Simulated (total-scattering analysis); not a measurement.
# Glassy 58SiO₂–16TiO₂–26K₂O (mol %): G(r) peak by peak

999 atoms of glassy 58SiO₂–16TiO₂–26K₂O (mol %) at 300 K were simulated by classical molecular dynamics, Morse and Coulomb pair potential with partial charges (Pedone, Malavasi, Menziani, Cormack and Segre, J. Phys. Chem. B 110, 11780 (2006)). The density is 2.41 g/cm³. All curves are averages over 8.0 ps. How it was made: 999 atoms placed at random at 2.48 g/cm³, melted at 4000 K for 8 ps, cooled at 150 K/ps. So fast a quench leaves no time for crystals.

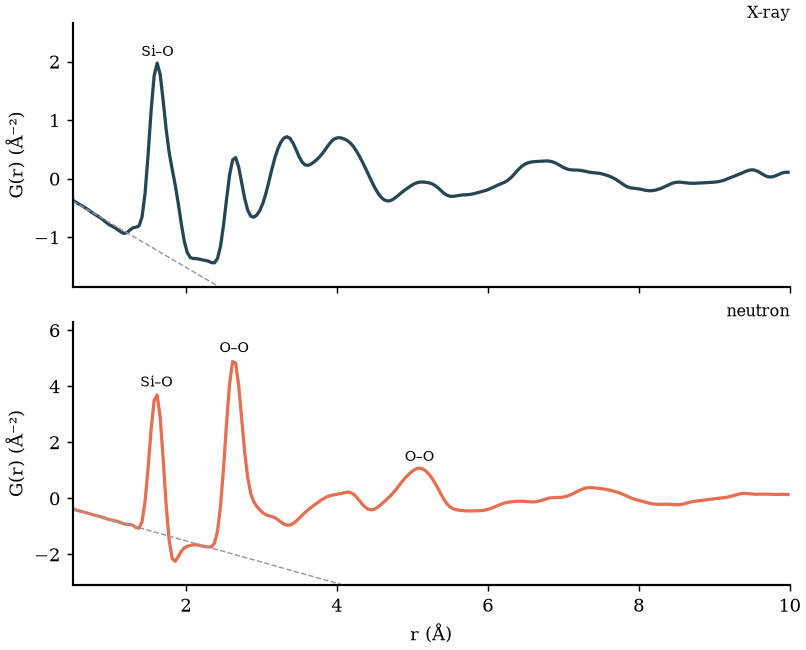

In the X-ray curve the peak at 1.62 Å comes mainly from Si–O pairs. In the neutron curve the peak at 1.61 Å comes mainly from Si–O pairs, that at 2.64 Å from O–O pairs and that at 5.09 Å from O–O pairs. Ti–O has 8 % of the weight for X-rays at Q = 0 and −6 % for neutrons. The dashed line is −4πρ₀r, with 0.0602 atoms per Å³; G(r) runs along it at small r, where there are no pairs. The curves include the broadening of a measurement up to Q = 30 Å⁻¹ with a Lorch window.

Measured cost: 2.7 min on 1 thread of Intel Xeon Platinum 8488C (Sapphire Rapids), shared host (LAMMPS, dynamics of 36979 steps in all, K58Ti18Si64O193, 999 atoms).
